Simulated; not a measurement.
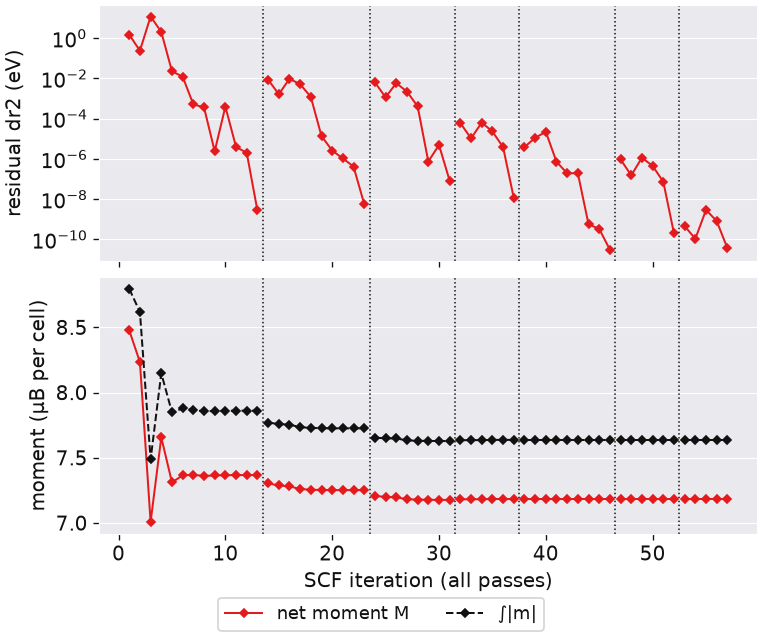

The plot shows the SCF iterations of a calculation: density residual dr2, magnetic moments. Each stretch between dotted lines is the SCF of one geometry step of a relaxation. dr2 is the charge part; the magnetisation has a residual of its own. Passes 5 and 7 re-solve the same geometry on a plane-wave basis chosen afresh for the new cell.

Program: an electronic-structure code.

```
crystal:
  lattice:
    - [3.53570262, 0.0, 0.0]
    - [0.0, 3.53570262, 0.0]
    - [0.0, 0.0, 3.53570262]
  atoms:
    - { symbol: Fe, position: [0.0, 0.0, 0.0], spin: 4.0 }
    - { symbol: Co, position: [0.5, 0.5, 0.0], spin: 3.0 }
    - { symbol: Co, position: [0.5, 0.0, 0.5], spin: 3.0 }
    - { symbol: Co, position: [0.0, 0.5, 0.5], spin: 3.0 }
basis:
  ecutwfc: 420
kpoints:
  mp_grid: { grid: [12, 12, 12] }
hamiltonian:
  xc: pbesol
scf:
  occupations: { method: gaussian, width: 0.1 }
  lower_state_search: "off"
output:
  forces: true
  stress: true
  eigenvalues: true
  populations: true
magnetization:
  spin_polarized: true
relax:
  adjacent_minimum: "off"
  f_tol: 0.01
  max_steps: 60
  cell: { stress_tol: 0.05 }
```

Run as:
```bash
dft run input.yaml --threads 1 --pin off --max-ram 2560MiB --backend cpu --events-out ev --progress --plain --runs-dir out
```

Was self-consistency reached?

The run converged; it took 57 iterations in all. There are 7 passes, of 13, 10, 8, 6, 9, 6 and 5 iterations. In pass 1 (steps counted along the axis), the residual falls unevenly and jumps up by a factor of two or more twice on the way down, most sharply at step 10 (by a factor of about 200). The first pass is the longest because it starts from scratch; later ones start from the previous geometry's density. The relaxation met its thresholds.

How do the moments develop?

The net moment goes from 8.5 to 7.2 μB per cell. ∫|m| ends at 7.6 μB.

The PBEsol cell relaxation behind this (4 atoms in its input) took 2.5 min on one thread of Arm Neoverse V1, with a peak memory of 0.54 GiB. The host was shared, so the time is rough. The program was a development build.
